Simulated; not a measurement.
# ZnCo: magnetism under pressure and tension, part 3 of 3

Aim: scale the cell of ZnCo and follow its moments, with and without spin polarisation. The runs shown use LAPW. Companion runs by PAW are cited. Its runs: free moments (LAPW); volume scaled by 0.72 (LAPW); volume scaled by 0.72, no spin polarisation (LAPW); volume scaled by 0.85 (LAPW); volume scaled by 0.95 (LAPW); volume scaled by 0.95, no spin polarisation (LAPW); volume scaled by 1.05 (LAPW); volume scaled by 1.18 (LAPW).

DFT LDA; a Materials Project cell. The steps go on from the part before.

## Step 9: Volume scaled by 1.18, LAPW

input.yaml

```yaml
crystal:
  lattice:
    - [2.7551102531, 0.0, 0.0]
    - [-1.3775551265, 2.3859954694, 0.0]
    - [0.0, 0.0, 4.4083083907]
  atoms:
    - { symbol: Zn, position: [0.6666666667, 0.3333333333, 0.0] }
    - { symbol: Co, position: [0.0, 0.0, 0.5], spin: 2.0 }
magnetization:
  spin_polarized: true
kpoints:
  mp_grid: { grid: [14, 14, 8] }
scf:
  occupations: { method: fermi_dirac, width: 0.1 }
  lower_state_search: "off"
hamiltonian:
  xc: lda
  pseudopotentials: { kind: all_electron, lapw: { basis_error: 0.0005 } }
output:
  forces: true
  stress: true
  eigenvalues: false
  populations: true
```

Started as:

```console
$ dft run input.yaml --threads 1 --pin off --max-ram 3072MiB --backend cpu --events-out ev --progress --plain --runs-dir out
```

Log:

```text
settings of this run that can trade accuracy for cost: output.eigenvalues: false. Do not mix this run's numbers with those of runs without the same settings; the input reference describes each key
Zn: projections on atomic orbitals take those of the free atom 1s2 2s2 2p6 3s2 3p6 3d10 4s2, of charge +0.00 (hamiltonian.pseudopotentials.projection_atoms)
Co: projections on atomic orbitals take those of the free atom 1s2 2s2 2p6 3s2 3p6 3d7 4s2, of charge +0.00 (hamiltonian.pseudopotentials.projection_atoms)
LAPW: plane waves up to 8.449 Å⁻¹, error target 5.0e-4 eV per atom; small_component_spin mean_spin; Co in spheres of 1.356 Å, 17 of its electrons in bands, Dirac shells []; Zn in spheres of 1.362 Å, 20 of its electrons in bands, Dirac shells []
Engine: dft
Pseudopotentials: kind: all_electron
Pseudopotential: Zn, LAPW, valence charge 20, Koelling and Harmon's equation, gaussian nucleus
Pseudopotential: Co, LAPW, valence charge 17, Koelling and Harmon's equation, gaussian nucleus
Functional definition: SPW92
  exchange = slater_x
  correlation = pw_c
Crystal: 2 atoms, lattice volume = 28.979 Å³
Basis set: ecut = 271.9605923011458 eV, 299 PW (Γ), exchange–correlation at level 2
Bands: 24, of which v1, the nominal top of the filled ones, is band 19 counted from 1 (18 counted from 0)
Symmetry: 12 space group operations
Space group: P-6m2 (ITA 187), of the structure as read, at distance tolerance 3.1e-5 Å
Magnetic group: BNS 187.209 (UNI 1439), of the structure as read, at distance tolerance 3.1e-5 Å
k-points: 120 of 1568 (time reversal used)
Non-local potential: Zn, projectors of the file, none
Non-local potential: Co, projectors of the file, none
Initial density: superposition of atomic densities (chi_scale 0.1, normalization cell)
Starting moments: Σ|m| = 2 μB on 1 of 2 sites
Initial wavefunctions: plane waves of lowest kinetic energy (no species holds an atomic orbital)
Functional: x = slater, c = lda
iter 1 solved again at ethr=1.28e-2 eV; its pass at ethr=1.00e-1 eV (dr2=4.75e0 eV) is discarded
SCF iter   1: F=—  HF=-86655.456547 eV  |F-HF|=—  |Δ(HF+E_count)|=         —  Δρ=5.52e-2 (↑2.47e-2 ↓5.52e-2)  dr2=4.75e0  dr2_m=1.76e-1  M=0.980 μB ∫|m|=1.132 μB  β_m=0.30  ethr=1.28e-2  ⟨swp⟩=2.0  Hψ=36796  notcnv=0
preconditioner: auto → none  [metal: Δε(μ)=0.001 eV  Ē_g=10.449 eV  σ=0.100 eV  W_gap=0.00  n_scr=8 (ndim 8)  ℏωp=31.6 eV  f_vac=0.000  D(μ)=2.70/eV (n_scr^D=34)  sad-step TF]
SCF iter   2: F=—  HF=-86655.593792 eV  |F-HF|=—  |Δ(HF+E_count)|=   1.37e-1  Δρ=2.53e-2 (↑1.48e-2 ↓2.53e-2)  dr2=4.86e-1  dr2_m=9.21e-3  M=1.798 μB ∫|m|=1.934 μB  β_m=1.00  ethr=1.28e-2  ⟨swp⟩=2.1  Hψ=17268  notcnv=0
iter 3 solved again at ethr=7.42e-5 eV; its pass at ethr=1.31e-3 eV (dr2=2.75e-2 eV) is discarded
SCF iter   3: F=—  HF=-86654.011291 eV  |F-HF|=—  |Δ(HF+E_count)|=    1.58e0  Δρ=7.15e-3 (↑6.37e-3 ↓7.15e-3)  dr2=2.74e-2  dr2_m=8.68e-3  M=1.570 μB ∫|m|=1.777 μB  β_m=0.30  ethr=7.42e-5  ⟨swp⟩=2.0  Hψ=29103  notcnv=0
SCF iter   4: F=—  HF=-86653.964178 eV  |F-HF|=—  |Δ(HF+E_count)|=         —  Δρ=5.07e-3 (↑5.07e-3 ↓4.54e-3)  dr2=2.43e-3  dr2_m=5.21e-3  M=1.555 μB ∫|m|=1.764 μB  β_m=0.30  ethr=7.41e-5  ⟨swp⟩=2.2  Hψ=16935  notcnv=0
the basis was enlarged: its passes take 645.0 KiB over the memory plan, 2 of 2 planned eigensolver slots
SCF iter   5: F=—  HF=-86653.963846 eV  |F-HF|=—  |Δ(HF+E_count)|=   3.31e-4  Δρ=4.03e-3 (↑4.03e-3 ↓4.02e-3)  dr2=9.60e-4  dr2_m=4.01e-3  M=1.525 μB ∫|m|=1.740 μB  β_m=0.30  ethr=6.58e-6  ⟨swp⟩=2.0  Hψ=16356  notcnv=0
SCF iter   6: F=—  HF=-86653.965399 eV  |F-HF|=—  |Δ(HF+E_count)|=   1.55e-3  Δρ=3.13e-3 (↑3.13e-3 ↓2.49e-3)  dr2=5.28e-4  dr2_m=2.07e-3  M=1.522 μB ∫|m|=1.739 μB  β_m=0.30  ethr=2.60e-6  ⟨swp⟩=2.0  Hψ=16351  notcnv=0
SCF iter   7: F=—  HF=-86653.966312 eV  |F-HF|=—  |Δ(HF+E_count)|=   9.13e-4  Δρ=2.61e-3 (↑2.50e-3 ↓2.61e-3)  dr2=3.56e-5  dr2_m=1.73e-3  M=1.499 μB ∫|m|=1.720 μB  β_m=0.30  ethr=1.43e-6  ⟨swp⟩=2.0  Hψ=16349  notcnv=0
Mixer restart at iter 7: flushing history
spin-set hold released at iteration 7 (site moments contracting): the magnetisation degrees of freedom join the quasi-Newton model from the next iteration; the mixer history was flushed
SCF iter   8: F=—  HF=-86653.967189 eV  |F-HF|=—  |Δ(HF+E_count)|=   8.77e-4  Δρ=2.01e-3 (↑2.01e-3 ↓1.86e-3)  dr2=3.01e-5  dr2_m=9.89e-4  M=1.494 μB ∫|m|=1.716 μB  β_m=0.65  ethr=9.61e-8  ⟨swp⟩=2.5  Hψ=16798  notcnv=0
SCF iter   9: F=—  HF=-86653.988454 eV  |F-HF|=—  |Δ(HF+E_count)|=   2.13e-2  Δρ=5.79e-3 (↑2.29e-3 ↓5.79e-3)  dr2=4.20e-2  dr2_m=1.73e-3  M=1.389 μB ∫|m|=1.622 μB  β_m=0.21  ethr=8.12e-8  ⟨swp⟩=3.5  Hψ=19440  notcnv=0  recentre
SCF iter  10: F=—  HF=-86653.968530 eV  |F-HF|=—  |Δ(HF+E_count)|=   1.99e-2  Δρ=8.03e-4 (↑8.03e-4 ↓5.81e-4)  dr2=8.29e-5  dr2_m=1.24e-4  M=1.471 μB ∫|m|=1.695 μB  β_m=0.45  ethr=8.12e-8  ⟨swp⟩=3.6  Hψ=19510  notcnv=0
SCF iter  11: F=—  HF=-86653.968749 eV  |F-HF|=—  |Δ(HF+E_count)|=   2.19e-4  Δρ=1.65e-4 (↑1.65e-4 ↓1.30e-4)  dr2=4.75e-6  dr2_m=5.24e-6  M=1.447 μB ∫|m|=1.672 μB  β_m=0.73  ethr=8.12e-8  ⟨swp⟩=3.0  Hψ=17002  notcnv=0
SCF iter  12: F=—  HF=-86653.968803 eV  |F-HF|=—  |Δ(HF+E_count)|=   5.44e-5  Δρ=3.55e-5 (↑2.44e-5 ↓3.55e-5)  dr2=8.89e-7  dr2_m=6.05e-8  M=1.447 μB ∫|m|=1.671 μB  β_m=0.55  ethr=1.28e-8  ⟨swp⟩=3.0  Hψ=17527  notcnv=0
SCF iter  13: F=—  HF=-86653.968779 eV  |F-HF|=—  |Δ(HF+E_count)|=   2.41e-5  Δρ=1.51e-5 (↑1.51e-5 ↓1.03e-5)  dr2=1.25e-7  dr2_m=3.35e-8  M=1.448 μB ∫|m|=1.671 μB  β_m=0.52  ethr=2.40e-9  ⟨swp⟩=3.0  Hψ=17989  notcnv=0
iter 14 did not close the SCF: its close was put off for a magnetic moment that had not settled (scf_convergence_deferred on its scf_iter line)
SCF iter  14: F=-86653.968779 eV  HF=-86653.968779 eV  |F-HF|=2.03e-8  |Δ(HF+E_count)|=   3.32e-7  Δρ=6.10e-6 (↑6.10e-6 ↓5.68e-6)  dr2=3.48e-9  dr2_m=8.03e-9  M=1.448 μB ∫|m|=1.670 μB  β_m=0.74  ethr=3.37e-10  ⟨swp⟩=2.4  Hψ=16444  notcnv=0
SCF iter  15: F=-86653.968779 eV  HF=-86653.968779 eV  |F-HF|=6.46e-9  |Δ(HF+E_count)|=   3.79e-8  Δρ=1.36e-6 (↑1.36e-6 ↓9.55e-7)  dr2=1.73e-9  dr2_m=2.19e-10  M=1.448 μB ∫|m|=1.670 μB  ethr=9.42e-12  ⟨swp⟩=3.0  Hψ=17635  notcnv=0
SCF 1 converged in 15 iterations: F = -86653.968779 eV  dr2 = 1.73e-9
SCF converged after 15 iterations
Magnetization: 1.4476 μB (19.2238 up, 17.7762 down)
Absolute magnetization: 1.6704 μB (∫|ρ↑−ρ↓|)
Spin contamination: 0.0523 ħ² per cell (⟨S²⟩ above its minimum at these occupations)
Per-site moments (μB) at R_I (Å): [(-0.047076327949433505, 1.3618007420490956), (1.543731294946367, 1.3563799605994604)]
Free energy (F): -86653.968779 eV
Harris-Foulkes:  -86653.968779 eV  (|F-HF|=6.46e-9)
Internal energy: -86653.885611 eV  (E = F + TS)
E sigma→0 (E₀):  -86653.927195 eV
Entropy (-TS):   -0.083168 eV (-41.584 meV/atom)
Fermi energy:    13.362923 eV
--- Per-component energies (eV) ---
  E_band       = -861.975687
  E_kinetic    = 88064.556154
  E_xc         = -3433.743415
  E_electrostatic = -171284.698349  (all electrons and nuclei)
  E_smearing   = -0.083168  (= −TS)
  E_closure    = 0.000000  (closes the sum)
  E_atoms      = -86643.329215  (free atoms, spherical and without spin; not in F)
  Σ components = -86653.968779   (vs F -86653.968779, Δ=0.00e0)
  Basis errors (estimates in eV, not in F): energy 1.2e-4 per atom: plane waves 1.0e-4 (5.2e-5 summed), levels above the bands 1.1e-29, relativity 2.6e-9, radial functions 1.4e-5, core shells 5.1e-10; eigenvalues (radial functions only) 7.4e-7; not estimated: angular momenta, meshes, grids; target (lapw.basis_error) 5.0e-4; muffin-tin radii Co 1.356 Å, Zn 1.362 Å
--- Forces (eV/Å), atoms counted from 1 ---
  atom   1  Zn    -0.00000000     0.00000000     0.00000000
  atom   2  Co     0.00000000     0.00000000     0.00000000
  max |Σ_I F_I| component: 1.39e-17 eV/Å
--- Stress (GPa, compression-positive) ---
      -25.557234       0.000000       0.000000
        0.000000     -25.557234       0.000000
        0.000000       0.000000     -26.613072
  P = ⅓ Tr σ = -25.9092 GPa (-259.092 kbar)
--- Löwdin populations: 2 sites ---
  site symbol       q [e]    m [muB]
     0     Zn     29.3087     0.0027
     1     Co     27.0097     1.5389
  spilling = 0.011958 (of n_electrons = 57.000000)
settings of this run that can trade accuracy for cost: output.eigenvalues: false. Do not mix this run's numbers with those of runs without the same settings; the input reference describes each key
```

It took 62 s on 1 thread of Intel Xeon 6975P-C (Granite Rapids), shared host; peak memory 0.67 GiB.

In short: total moment 1.45 μB; site moments Zn1 -0.05, Co2 1.54 μB; pressure -25.91 GPa.

## Step 10: Side by side

The PAW rows are taken from companion runs at the same settings.

```
method  volume ×          start  largest site moment (μB)  total moment (μB)  pressure (GPa)  gain by magnetism (meV/atom)
  LAPW      0.72        no spin                         –                  –            73.4                             –
  LAPW      0.72        moments                      0.00               0.00            73.4                           0.0
  LAPW      0.85        moments                      0.35               0.33            11.5                             –
  LAPW      0.95        no spin                         –                  –           -11.1                             –
  LAPW      0.95        moments                      1.12               1.06            -8.2                          13.1
  LAPW         1        moments                      1.29               1.22           -14.5                             –
  LAPW      1.05        moments                      1.39               1.30           -19.2                             –
  LAPW      1.18        moments                      1.54               1.45           -25.9                             –
   PAW      0.72        no spin                         –                  –            73.6                             –
   PAW      0.72        moments                      0.00               0.00            73.6                           0.0
   PAW       0.8        no spin                         –                  –            29.1                             –
   PAW       0.8        moments                      0.00               0.00            29.1                           0.0
   PAW      0.85        no spin                         –                  –            11.2                             –
   PAW      0.85        moments                      0.37               0.35            11.6                           0.6
   PAW      0.85  small moments                      0.37               0.35            11.6                           0.6
   PAW       0.9        no spin                         –                  –            -1.7                             –
   PAW       0.9        moments                      0.80               0.76             0.0                           4.2
   PAW      0.95        no spin                         –                  –           -11.1                             –
   PAW      0.95        moments                      1.13               1.06            -8.1                          13.6
   PAW         1        no spin                         –                  –           -17.8                             –
   PAW         1        moments                      1.29               1.22           -14.4                          25.7
   PAW      1.05        no spin                         –                  –           -22.5                             –
   PAW      1.05        moments                      1.39               1.30           -19.1                          38.7
   PAW       1.1        no spin                         –                  –           -25.8                             –
   PAW       1.1        moments                      1.46               1.36           -22.6                          51.5
   PAW      1.18        no spin                         –                  –           -29.0                             –
   PAW      1.18        moments                      1.55               1.45           -25.9                          71.1
```

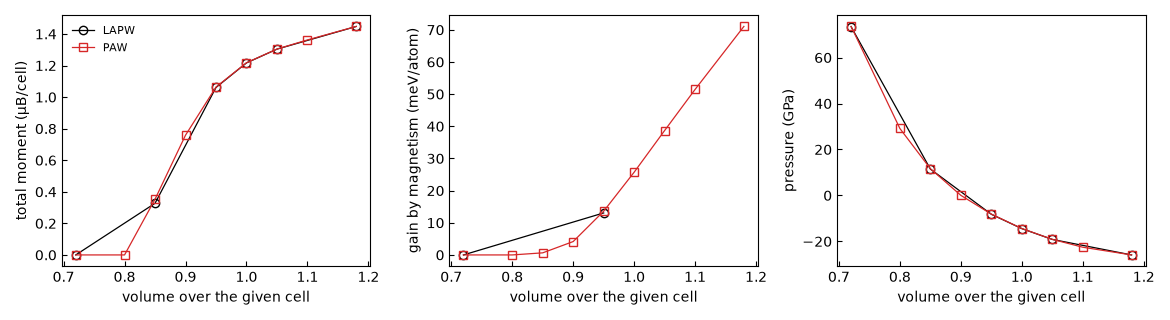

Moment, magnetic energy and pressure against volume.

## Step 11: What came out

The summary covers parts 1 to 3.

```
                  quantity               value
total moment at 0.72 (PAW)             0.00 μB
   total moment at 1 (PAW)             1.22 μB
total moment at 1.18 (PAW)             1.45 μB
         moments appear by  0.85 of the volume
```

By PAW the total moment runs from 0.00 μB at 0.72 of the volume to 1.45 μB at 1.18. By PAW a moment holds from 0.85 of the volume on; compression widens the bands and works against it. At the given cell magnetism adds +3.3 GPa to the pressure. The magnetic state is the one reached from the start moments in this cell; it needn't be the ground state. With one magnetic atom in the cell only ferromagnetic order fits; the real order can differ. The k mesh (14×14×8) wasn't tested for convergence.
